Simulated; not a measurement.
# HfO2 (P2_1/c): V_O (site 1), q = +2, part 2 of 2

One charge state (+2) of a vacancy in HfO2 (P2_1/c), run in a cell of 48 host atoms with 1 O taken out.

Plane-wave PAW DFT, r2SCAN; relaxation and single points of a defect supercell at fixed charge in a uniform background.

So far: The structure; Geometry, r2SCAN.

**3. Single point**

Level of this step: plane-wave PAW DFT, r2SCAN; single point of a charged defect supercell on the structure relaxed with r2SCAN; PAW set soft_1.

Defect states can disperse in a cell of this size, so the energy is taken again at a 2×2×2 shifted mesh, on the relaxed structure. This run also reports how far each state near the gap is spread.

The sampling is now a 2×2×2 shifted mesh.

qp2.point/input.yaml reads:

```yaml
crystal:
  checkpoint: "../qp2.relax.run"
  host: checkpoint
total_charge: 2
basis:
  ecutwfc: 500
  xc_grid: 2
hamiltonian:
  xc: r2scan
  pseudopotentials: { kind: paw, paw: { folder: soft_1 } }
kpoints:
  mp_grid: { grid: [2, 2, 2], shift: [0.5, 0.5, 0.5] }
scf:
  occupations: { method: fermi_dirac, width: 0.01 }
  max_iter: 80
output:
  forces: true
  eigenvalues: true
  charged_corrections:
    epsilon: [[5.04, 0.0, 0.14], [0.0, 5.07, 0.0], [0.14, 0.0, 4.75]]
    static_epsilon: [[20.65, 0.0, 1.35], [0.0, 18.84, 0.0], [1.35, 0.0, 15.26]]
    defect_position: [0.618025, 0.46321, 0.602813]
  eigenstates: { localisation: true }
  populations: true
  band_densities: [{ bands: [v1, v1] }, { bands: [c1, c1] }]
  write_density: true
  write_potential: true
  volumetric_format: npy
checkpoint:
  read: "../qp2.relax.run"
  write: "../qp2.point.run"
  compress: false
  write_wavefunctions: false
  write_every: 100000
```

Command:

```
$ dft run input.yaml --threads 4 --pin off --max-ram 15073MiB --backend cpu --events-out ev --progress --plain --runs-dir out
```

Numbers of over 12 decimals in the logs are rounded to 6 here.

Log:

```text
[...]
crystal.checkpoint: the structure is that of <dir>, a `relax` run, at its step 5: its result, under r2scan at a charge of 2 e; 47 atoms read, 0 with a starting moment; crystal.structure_sha256 for this input is
[...]
Crystal: 47 atoms, lattice volume = 553.827 Å³
Basis set: ecut = 500 eV, 14069 PW (Γ), exchange–correlation on 144×128×144 points (8 copies of the dense FFT grid, shifted against one another)
Bands: 360, of which v1, the nominal top of the filled ones, is band 300 counted from 1 (299 counted from 0)
Symmetry: 1 space group operations
[...]
k-points: 4 of 8 (time reversal used)
[...]
Stability of the state it starts from, as read at its close in the unpolarized treatment: not read negative (Ritz values of 1 − χ₀K, real part plus size of imaginary part, from 1.0 to 1.1, by its mixing steps under no symmetry)
[...]
SCF iter   6: F=-269492.573376 eV  HF=-269492.573376 eV  |F-HF|=1.26e-8  |Δ(HF+E_count)|=   2.75e-8  Δρ=2.38e-6  dr2=3.13e-8  dr2_τ=2.89e-9  ethr=1.67e-11  ⟨swp⟩=9.0  Hψ=11079  notcnv=0
SCF 1 converged in 6 iterations: F = -269492.573376 eV  dr2 = 3.13e-8
[...]
SCF converged after 6 iterations
Free energy (F): -269492.573376 eV
[...]
Internal energy: -269492.573376 eV  (E = F + TS)
E sigma→0 (E₀):  -269492.573376 eV
Fermi energy:    14.303221 eV
[...]
--- Forces (eV/Å), atoms counted from 1 ---
  atom   1  Hf    -0.01651524    -0.01105344    -0.00133389
  atom   2  Hf    -0.00123637     0.00249767     0.00009803
  atom   3  Hf     0.01266765     0.00232776    -0.01966463
  [... 4 atoms left out ...]
  atom   8  Hf     0.01298357     0.01026906     0.01559443
  [... 1 atom left out ...]
  atom  10  Hf     0.01191631    -0.00496202     0.00355609
  [... 4 atoms left out ...]
  atom  15  Hf    -0.01239956     0.00004589    -0.00093922
  [... 1 atom left out ...]
  atom  17  O     -0.00535768    -0.00680961     0.00489712
  [... 2 atoms left out ...]
  atom  20  O      0.00027821    -0.00677237    -0.01028066
  [... 1 atom left out ...]
  atom  22  O     -0.00573260     0.00028980    -0.00704806
  [... 1 atom left out ...]
  atom  24  O     -0.00875477    -0.02263204    -0.00493461
  [... 7 atoms left out ...]
  atom  32  O     -0.00847099     0.00398804     0.01088516
  [... 10 atoms left out ...]
  atom  43  O     -0.00790129     0.00396078    -0.00548903
  [... 4 atoms left out ...]
  max |Σ_I F_I| component: 7.72e-4 eV/Å
[...]
F Makov-Payne    = n/a  (the rows are of the electrons' constant alone; dft place-levels tells what screens the charge)
[...]
--- Band table (eV) ---
[...]
[... further k-points left out ...]
--- Löwdin populations: 47 sites ---
  site symbol       q [e]
     0     Hf     24.4364
     1     Hf     24.4407
     2     Hf     24.4849
  [... 4 atoms left out ...]
     7     Hf     24.4888
  [... 1 atom left out ...]
     9     Hf     24.4782
  [... 4 atoms left out ...]
    14     Hf     24.4841
  [... 1 atom left out ...]
    16      O      6.7369
  [... 2 atoms left out ...]
    19      O      6.7296
  [... 1 atom left out ...]
    21      O      6.7149
  [... 1 atom left out ...]
    23      O      6.7417
  [... 7 atoms left out ...]
    31      O      6.6672
  [... 10 atoms left out ...]
    42      O      6.6907
  [... 4 atoms left out ...]
  spilling = 0.002624 (of n_electrons = 600.000000)
--- Band densities, each state counted as filled ---
  window                                       electrons  max residual (eV)  cut levels
  bands: [v1, v1]                               2.000000             1.5e-9           0
  bands: [c1, c1]                               2.000000             5.2e-5           0
```

The job ended after 98 s (4 threads of Arm Neoverse V2, shared host; peak memory 4.7 GiB).

Under r2SCAN at a 2×2×2 shifted mesh the largest force component on this structure is 0.02 eV/Å.

From eigenstates.tsv, first k-point; energies on the run's zero. The participation number counts the atoms that a state is spread over, of 47; bands count from 0.

```tsv
spin	band	energy (eV)	occupation	participation	largest share on	share
both	294	11.823	2.00	26.5	O23	0.07
both	295	11.863	2.00	29.8	O37	0.06
both	296	12.002	2.00	17.6	O41	0.13
both	297	12.059	2.00	13.8	O44	0.16
both	298	12.092	2.00	16.1	O32	0.12
both	299	12.159	2.00	9.9	O37	0.22
both	300	16.298	0.00	11.9	Hf10	0.15
both	301	17.299	0.00	32.2	Hf2	0.06
both	302	17.420	0.00	30.8	Hf4	0.06
both	303	17.655	0.00	28.8	Hf4	0.08
both	304	17.719	0.00	30.4	Hf4	0.08
```

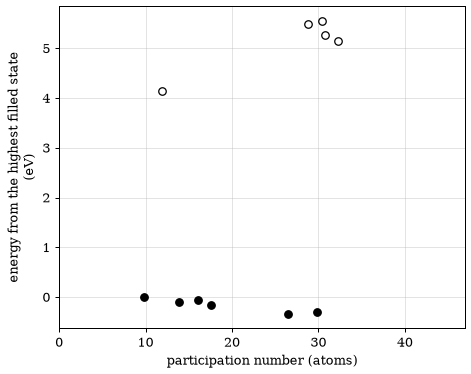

States next to the filling edge at the first k-point: energy against spread. Filled marks are occupied, open marks empty.

Under r2SCAN at the first k-point of a 2×2×2 shifted mesh, the highest filled state is spread over 10 of 47 atoms, and the lowest empty one, 4.14 eV above it, is spread over 12 of 47 atoms.

Valence electrons by atom (Löwdin), nearest atoms first, with the excess over far atoms of the same element, which can also hold differences between inequivalent host sites (the log counts sites from 0):

```tsv
atom	distance from the centre (Å)	electrons	excess
O24	2.22	6.742	0.065
O43	2.31	6.691	0.014
Hf15	2.35	24.484	0.037
Hf10	2.35	24.478	0.032
Hf3	2.40	24.485	0.038
Hf8	2.42	24.489	0.042
O17	2.50	6.737	0.061
O20	2.54	6.730	0.053
```

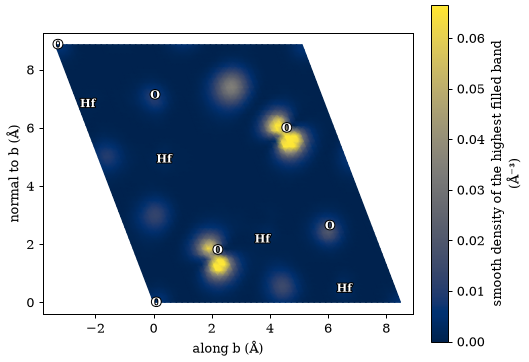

Smooth density of the highest filled band in the bc plane at fractional x = 0.618, through the centre, with atoms of Hf and O within 0.45 Å of it.

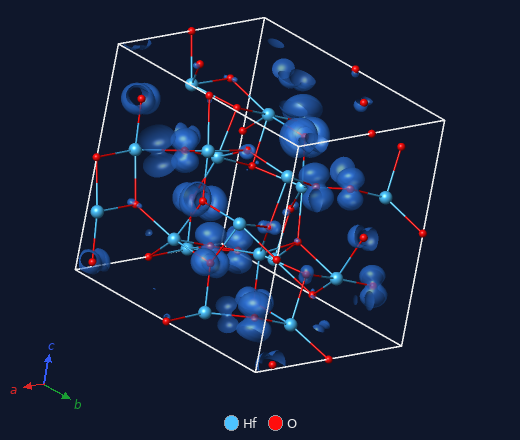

Surface of smooth density of the highest filled band = 0.013 Å⁻³, which holds about 70 % of the integral of its size. Bonds to atoms that aren't drawn are left out.

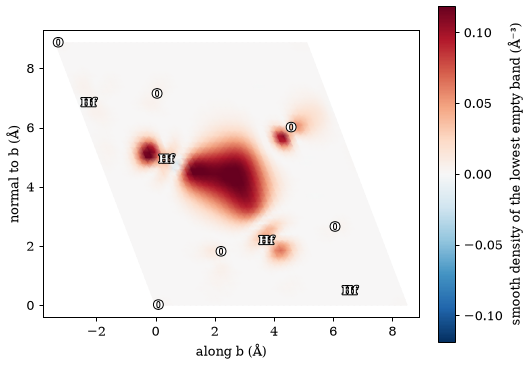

Smooth density of the lowest empty band in the bc plane at fractional x = 0.618, through the centre, with atoms of Hf and O within 0.45 Å of it.

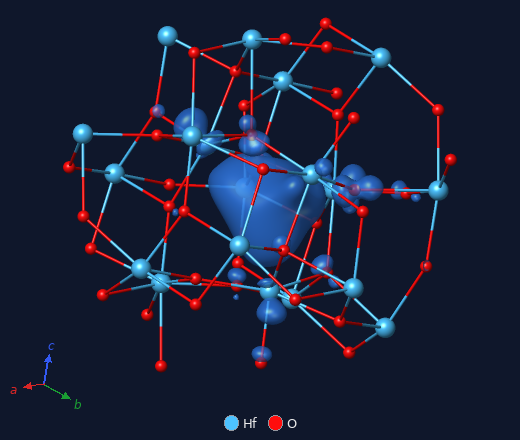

Surface of smooth density of the lowest empty band = 0.04 Å⁻³, which holds about 50 % of the integral of its size. Atoms within 5.5 Å of the centre are drawn.

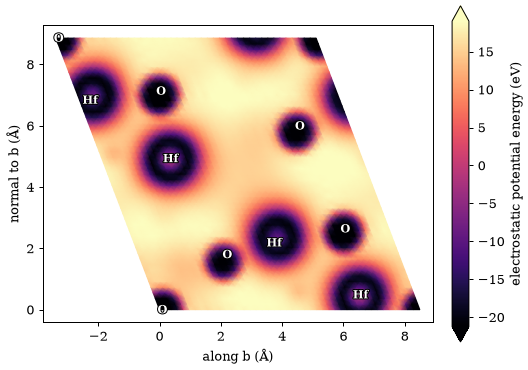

Electrostatic potential energy in the bc plane at fractional x = 0.618, through the centre, with atoms of Hf and O within 0.45 Å of it. With pseudopotentials it is smooth inside the atoms' cores, unlike the true potential.

From the caveats of place-levels on the r2SCAN run of this state at a 2×2×2 shifted mesh, each cut to its opening words:

- charge +2: it parts from the run that its charge is read beside by 2 carriers, of which the mean alone is read, by its potential at epsilon [[5.04, 0, 0.14], [0, 5.07, [...]
- charge +2: its alignment with the host at atomic sites is doubtful: the mean over the far sites moves by -0.0722 eV from their farther parts to their nearer, more than [...]
- charge +2: its displacements don't fall off away from the defect: farther atoms stand 0.043 Å off the host's places

**4. Results**

| Item | Value |
| --- | --- |
| charge | +2 |
| total moment | none, the run has no spin polarisation |
| energy gained in the first finished relaxation of this state as set up | 3.40 eV, from the randomly displaced start |
| largest displacement from the ideal sites | 0.35 Å |
| atoms nearest to the centre | O 2.22, O 2.31, Hf 2.35, Hf 2.35, Hf 2.40, Hf 2.42 Å |
| correction by place-levels, image charge and alignment (r2SCAN) | 0.07 eV |
| highest filled state at the first k-point | spread over 10 of 47 atoms |
| lowest empty state at the first k-point | 4.14 eV above it, spread over 12 of 47 atoms |

In words: At charge +2 the cell relaxes by 3.40 eV from its start (a figure that depends in part on that start) in its first finished relaxation; after the last one (r2SCAN) atoms stand up to 0.35 Å from the ideal sites; at the first k-point the highest filled state is spread over 10 of 47 atoms and the lowest empty one lies 4.14 eV above it. place-levels (r2SCAN) holds charge +2 at 0 μB, and puts (+2/+1) at 2.58 eV above the valence top, with a gap of 4.60 eV. The energy fell by 3.397 eV from the randomly displaced start; against the sites as typed, O24 ends farthest off, by 0.35 Å, once the mean shift is taken out. Against a neutral run at the same places, place-levels reads the difference in charge as narrow (1.15 Å where it is widest against the cell, wide from 1.17 Å); the carrier so read can be that of either run. Limits: the images are only 8.5 Å apart; r2SCAN makes the gap too small and tends to spread out bound carriers; spin–orbit coupling, which can matter with heavy atoms, is left out.

[Logs are printed without paths, hosts, clocks, repeated set-up lines and the standing remarks that a program may print on its own settings, such as how far it seeks lower states.]

[Hosts, paths, dates, database ids (printed as entryN), source tags and the programs' standing remarks are cut or masked in the printed files.]

[A defect's name tells the site on which it was built; relaxed atoms can leave that site.]

[For some hosts the program warned that the k-mesh of the response run may be too coarse for force constants and the static dielectric constant; such warnings are not shown here.]
